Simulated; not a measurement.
# LaP: how the settings move a single-point run, part 2 of 2

How sensitive is a single-point run of LaP to its settings? A reference run comes first, then six runs with altered input.

Reference level DFT, HSE06, plane waves, PAW.

## (6) Variant: exchange pbe, correlation pbe, coeff 0.5, omega 0.2078

input.yaml

```yaml
crystal:
  lattice:
    - [0.0, 3.0374387734, 3.0374387734]
    - [3.0374387734, 0.0, 3.0374387734]
    - [3.0374387734, 3.0374387734, 0.0]
  atoms:
    - { symbol: La, position: [0.0, 0.0, 0.0] }
    - { symbol: P, position: [0.5, 0.5, 0.5] }
kpoints:
  mp_grid: { grid: [4, 4, 4] }
hamiltonian:
  xc:
    exchange: pbe
    correlation: pbe
    exx: { coeff: 0.5, omega: 0.2078 }
scf:
  occupations: { method: fermi_dirac, width: 0.02 }
  n_extra_bands: 4
output:
  forces: true
  stress: true
  eigenvalues: true
```

Command:

```bash
dft run input.yaml --threads 4 --pin off --max-ram 3686MiB --backend cpu --events-out ev --progress --plain --runs-dir out
```

The program printed, shortened:

```text
Warning: output.stress: scf.convergence.dr2_threshold = 1e-7 eV (the SCF's general default) is looser than the 2e-10 eV advised for a printed stress (1e-10 eV for each atom of the cell: 2). What an SCF threshold leaves in a stress goes as its square root, and in the free energy as the [...]
Warning: output.stress: scf.exx.energy_threshold = 1e-6 eV is looser than the 2e-8 eV advised for a stress under a hybrid functional (1e-8 eV for each atom of the cell: 2). Every SCF of the exchange loop can meet its threshold on dr2 while the loop round them stops early: no threshold on [...]
Warning: RAYON_NUM_THREADS=4 ignored (pool sized by the plan → 4); use --threads N
scf.n_extra_bands = 4 over 8 filled bands (N_el = 16.0): the run solves 12 bands
[...]
Pseudopotentials: kind: paw
Pseudopotential: La, paw, valence charge 11, recommended cutoff 420 eV (normal), La.paw
Pseudopotential: P, paw, valence charge 5, recommended cutoff 420 eV (normal), P.paw
Functional definition: unnamed
[...]
Crystal: 2 atoms, lattice volume = 56.047 Å³
Basis set: ecut = 420 eV, 1067 PW (Γ), exchange–correlation on 60×60×60 points (8 copies of the dense FFT grid, shifted against one another)
[...]
Frozen-core exchange: fock
[...]
SCF iter   2: F=-7019.565996 eV  HF=-7019.565996 eV  |F-HF|=2.46e-9  |Δ(HF+E_count)|=   1.82e-8  Δρ=2.47e-6  dr2=3.93e-9  ethr=8.93e-11  ⟨swp⟩=5.6  Hψ=325  notcnv=0  defer=6
[...]
hybrid outer 3: dexx = +1.718e-8 eV, tail = 8.62e-9 eV, Δε = 2.85e-4 eV (about 6.11e-5 eV left of the loop's levels), ΔF = 3.29e-31 eV/Å (tail 1.53e-31)
hybrid SCF converged: 3 outer / 13 inner (+7 warm-up), last move |dexx| = 1.72e-8 eV, tail = 8.62e-9 eV
Stability not checked: this state was not tested for a lower state beside it, because the functional holds exact exchange (a hybrid, or Hartree-Fock), whose exchange loop this test does not read (fock_operator; see scf.lower_state_search)
Free energy (F): -7019.565996 eV
Frozen-core exchange: fock
[...]
E sigma→0 (E₀):  -7019.565996 eV
Fermi energy:    8.658125 eV
[...]
--- Forces (eV/Å), atoms counted from 1 ---
  atom   1  La    -0.00000000     0.00000000     0.00000000
  atom   2  P      0.00000000    -0.00000000     0.00000000
[...]
--- Stress (GPa, compression-positive) ---
       -0.757603      -0.000000       0.000000
       -0.000000      -0.757603       0.000000
        0.000000      -0.000000      -0.757603
  P = ⅓ Tr σ = -0.7576 GPa (-7.576 kbar)
--- Band table (eV; the first three rows and the last of 8) ---
  k-point 0: bands = ["-28.6990", "-9.9517", "-9.9517", "-9.9517", "-3.2649", "8.3396", "8.3396", "8.3396", "11.1641", "11.1641", "11.1641", "11.9097"]
[...]
```

Wall time 14 s (4 threads of Arm Neoverse N1, shared host); peak memory 0.72 GiB.

Total energies don't compare across a change of functional; the gap on the mesh goes from 0.16 to 0.64 eV.

## (7) Changed: xc pbe0

input.yaml

```yaml
crystal:
  lattice:
    - [0.0, 3.0374387734, 3.0374387734]
    - [3.0374387734, 0.0, 3.0374387734]
    - [3.0374387734, 3.0374387734, 0.0]
  atoms:
    - { symbol: La, position: [0.0, 0.0, 0.0] }
    - { symbol: P, position: [0.5, 0.5, 0.5] }
kpoints:
  mp_grid: { grid: [4, 4, 4] }
hamiltonian:
  xc: pbe0
scf:
  occupations: { method: fermi_dirac, width: 0.02 }
  n_extra_bands: 4
output:
  forces: true
  stress: true
  eigenvalues: true
```

Command:

```bash
dft run input.yaml --threads 4 --pin off --max-ram 3686MiB --backend cpu --events-out ev --progress --plain --runs-dir out
```

The program printed, shortened:

```text
Warning: output.stress: scf.convergence.dr2_threshold = 1e-7 eV (the SCF's general default) is looser than the 2e-10 eV advised for a printed stress (1e-10 eV for each atom of the cell: 2). What an SCF threshold leaves in a stress goes as its square root, and in the free energy as the [...]
Warning: output.stress: scf.exx.energy_threshold = 1e-6 eV is looser than the 2e-8 eV advised for a stress under a hybrid functional (1e-8 eV for each atom of the cell: 2). Every SCF of the exchange loop can meet its threshold on dr2 while the loop round them stops early: no threshold on [...]
Warning: RAYON_NUM_THREADS=4 ignored (pool sized by the plan → 4); use --threads N
scf.n_extra_bands = 4 over 8 filled bands (N_el = 16.0): the run solves 12 bands
[...]
Pseudopotentials: kind: paw
Pseudopotential: La, paw, valence charge 11, recommended cutoff 420 eV (normal), La.paw
Pseudopotential: P, paw, valence charge 5, recommended cutoff 420 eV (normal), P.paw
Functional definition: PBE0
[...]
Crystal: 2 atoms, lattice volume = 56.047 Å³
Basis set: ecut = 420 eV, 1067 PW (Γ), exchange–correlation on 60×60×60 points (8 copies of the dense FFT grid, shifted against one another)
[...]
Frozen-core exchange: fock
[...]
SCF iter   2: F=-7013.233059 eV  HF=-7013.233059 eV  |F-HF|=1.21e-9  |Δ(HF+E_count)|=   1.58e-8  Δρ=2.66e-6  dr2=4.71e-9  ethr=6.39e-11  ⟨swp⟩=5.1  Hψ=308  notcnv=0
[...]
hybrid outer 2: dexx = +2.014e-8 eV, tail = 9.77e-9 eV, Δε = 1.33e-4 eV (about 2.01e-5 eV left of the loop's levels)
hybrid SCF converged: 2 outer / 9 inner (+0 warm-up), last move |dexx| = 2.01e-8 eV, tail = 9.77e-9 eV
Stability not checked: this state was not tested for a lower state beside it, because the functional holds exact exchange (a hybrid, or Hartree-Fock), whose exchange loop this test does not read (fock_operator; see scf.lower_state_search)
Free energy (F): -7013.233059 eV
Frozen-core exchange: fock
[...]
E sigma→0 (E₀):  -7013.233059 eV
Fermi energy:    8.714599 eV
[...]
--- Forces (eV/Å), atoms counted from 1 ---
  atom   1  La    -0.00000000     0.00000000    -0.00000000
  atom   2  P      0.00000000    -0.00000000     0.00000000
[...]
--- Stress (GPa, compression-positive) ---
       -0.526152       0.000000       0.000000
        0.000000      -0.526152      -0.000000
       -0.000000      -0.000000      -0.526152
  P = ⅓ Tr σ = -0.5262 GPa (-5.262 kbar)
--- Band table (eV; the first three rows and the last of 8) ---
  k-point 0: bands = ["-26.4048", "-8.7708", "-8.7708", "-8.7708", "-2.2268", "8.3202", "8.3202", "8.3202", "11.1603", "11.1603", "11.1603", "11.9238"]
[...]
```

Run time: 21 s. Hardware: 4 threads of Arm Neoverse N1, shared host; peak memory 0.71 GiB.

A change of functional puts the total energy on another scale; the gap on the mesh goes from 0.16 to 0.79 eV. Cost: 29 SCF cycles against 21, 21 s against 13 s.

## (8) Variant: preconditioner none

input.yaml

```yaml
crystal:
  lattice:
    - [0.0, 3.0374387734, 3.0374387734]
    - [3.0374387734, 0.0, 3.0374387734]
    - [3.0374387734, 3.0374387734, 0.0]
  atoms:
    - { symbol: La, position: [0.0, 0.0, 0.0] }
    - { symbol: P, position: [0.5, 0.5, 0.5] }
kpoints:
  mp_grid: { grid: [4, 4, 4] }
hamiltonian:
  xc: hse06
scf:
  occupations: { method: fermi_dirac, width: 0.02 }
  n_extra_bands: 4
  mixing: { preconditioner: none }
output:
  forces: true
  stress: true
  eigenvalues: true
```

Command:

```bash
dft run input.yaml --threads 4 --pin off --max-ram 3686MiB --backend cpu --events-out ev --progress --plain --runs-dir out
```

The program printed, shortened:

```text
Warning: output.stress: scf.convergence.dr2_threshold = 1e-7 eV (the SCF's general default) is looser than the 2e-10 eV advised for a printed stress (1e-10 eV for each atom of the cell: 2). What an SCF threshold leaves in a stress goes as its square root, and in the free energy as the [...]
Warning: output.stress: scf.exx.energy_threshold = 1e-6 eV is looser than the 2e-8 eV advised for a stress under a hybrid functional (1e-8 eV for each atom of the cell: 2). Every SCF of the exchange loop can meet its threshold on dr2 while the loop round them stops early: no threshold on [...]
Warning: RAYON_NUM_THREADS=4 ignored (pool sized by the plan → 4); use --threads N
scf.n_extra_bands = 4 over 8 filled bands (N_el = 16.0): the run solves 12 bands
[...]
Pseudopotentials: kind: paw
Pseudopotential: La, paw, valence charge 11, recommended cutoff 420 eV (normal), La.paw
Pseudopotential: P, paw, valence charge 5, recommended cutoff 420 eV (normal), P.paw
Functional definition: HSE06
[...]
Crystal: 2 atoms, lattice volume = 56.047 Å³
Basis set: ecut = 420 eV, 1067 PW (Γ), exchange–correlation on 60×60×60 points (8 copies of the dense FFT grid, shifted against one another)
[...]
SCF iter   5: F=-7014.157302 eV  HF=-7014.157302 eV  |F-HF|=3.71e-9  |Δ(HF+E_count)|=   5.63e-9  Δρ=1.99e-6  dr2=4.48e-9  ethr=8.87e-11  ⟨swp⟩=5.2  Hψ=302  notcnv=0  defer=8
[...]
hybrid outer 2: dexx = +1.071e-6 eV, tail = 1.70e-8 eV, Δε = 3.79e-3 eV (about 1.06e-4 eV left of the loop's levels)
hybrid SCF converged: 2 outer / 13 inner (+7 warm-up), last move |dexx| = 1.07e-6 eV, tail = 1.70e-8 eV
Stability not checked: this state was not tested for a lower state beside it, because the functional holds exact exchange (a hybrid, or Hartree-Fock), whose exchange loop this test does not read (fock_operator; see scf.lower_state_search)
Free energy (F): -7014.157302 eV
Frozen-core exchange: fock
[...]
E sigma→0 (E₀):  -7014.157132 eV
Entropy (-TS):   -0.000340 eV (-0.170 meV/atom)
Fermi energy:    8.723344 eV
[...]
--- Forces (eV/Å), atoms counted from 1 ---
  atom   1  La    -0.00000000     0.00000000    -0.00000000
  atom   2  P      0.00000000     0.00000000     0.00000000
[...]
--- Stress (GPa, compression-positive) ---
       -0.541453       0.000000      -0.000000
        0.000000      -0.541453      -0.000000
       -0.000000       0.000000      -0.541453
  P = ⅓ Tr σ = -0.5415 GPa (-5.415 kbar)
--- Band table (eV; the first three rows and the last of 8) ---
  k-point 0: bands = ["-25.9819", "-8.3576", "-8.3576", "-8.3576", "-1.8042", "8.6435", "8.6435", "8.6435", "10.8119", "10.8119", "10.8119", "11.5906"]
[...]
```

Wall time 13 s (4 threads of Arm Neoverse N1, shared host); peak memory 0.71 GiB.

Same state: the changed mixing leaves the energy within 0.5 meV/atom. Cost: 20 SCF cycles against 21.

## (9) Side by side

The summary covers parts 1 to 2.

```
                                                      run     ending   energy change  pressure (GPa)  gap (eV)  force (eV/Å)  cycles    time
                                                reference  converged               0            -0.5      0.16          0.00      21    13 s
          1: mp_grid.grid [6, 6, 6], xc pbe, accuracy low  converged  not comparable            -0.7      0.00          0.00       6  0.79 s
  2: exchange pbe, correlation pbe, coeff 0.75, omega 0.3  converged  not comparable            -0.8      0.75          0.00      24    14 s
                                              3: xc wpbeh  converged  not comparable            -0.1      0.17          0.00      23    13 s
4: exchange pbe, correlation pbe, coeff 0.5, omega 0.2078  converged  not comparable            -0.8      0.64          0.00      20    14 s
                                               5: xc pbe0  converged  not comparable            -0.5      0.79          0.00      29    21 s
                                   6: preconditioner none  converged    0.0 meV/atom            -0.5      0.16          0.00      20    13 s
```

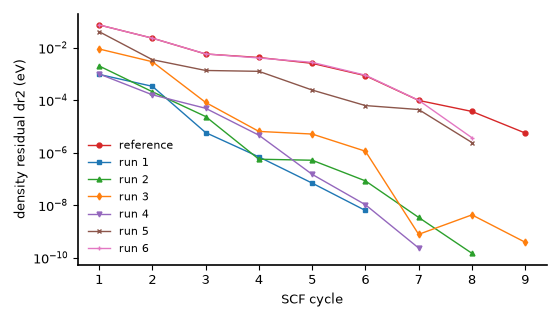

Residual by cycle in the longest SCF loop of each run; runs are numbered as in the table.

What this shows: «preconditioner none» leaves the energy as it was. Of the variants the dearest is «xc pbe0» (21 s), the cheapest «mp_grid.grid [6, 6, 6], xc pbe, accuracy low» (0.79 s), on a shared host. The gap of the reference lacks spin-orbit coupling, though the cell holds La.
